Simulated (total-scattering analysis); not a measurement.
# Picking out the neighbours of Se in amorphous Zn₅₀S₂₅Se₂₅

Amorphous Zn₅₀S₂₅Se₂₅ at 300 K, in a periodic box of 600 atoms; classical molecular dynamics, Stillinger-Weber II-VI potential (Zhou et al., Phys. Rev. B 88, 085309 (2013)). The density is 4.46 g/cm³. All curves are averages over 8.4 ps. How it was made: 600 atoms placed at random at 4.56 g/cm³, melted at 2600 K for 8 ps, cooled at 50 K/ps. So fast a quench leaves no time for crystals. F(Q) was worked out twice from the same atoms, with all Se as ⁷⁶Se and as ⁸²Se.

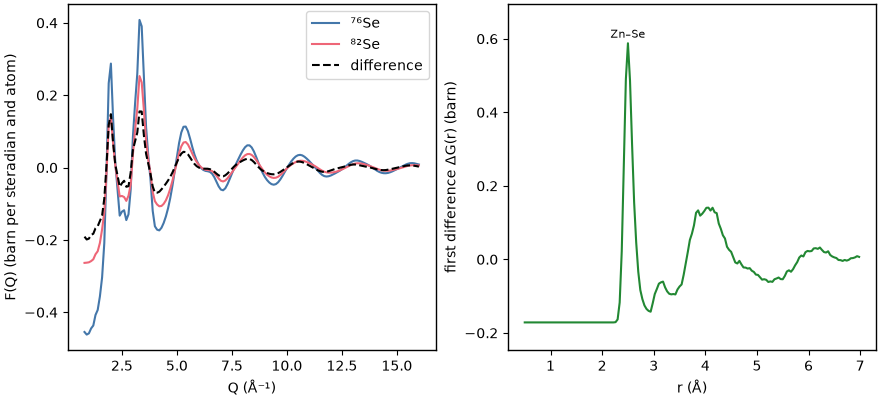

⁷⁶Se scatters neutrons with a length of 12.20 fm, ⁸²Se with 6.34 fm. All other atoms scatter as before, so in the difference of the two F(Q) every pair without Se cancels. What is left weighs Zn–Se with 48 %, Se–Se with 39 % and Se–S with 12 %. The right panel shows the same difference by distance, taken straight from the pair functions: a peak at 2.50 Å for Zn–Se.

Unless a measurement is named, the values are calculated.

Run time: 2.1 min on 1 thread of Arm Neoverse V1, shared host (LAMMPS, dynamics of 91800 steps in all, Zn2SeS, 600 atoms).
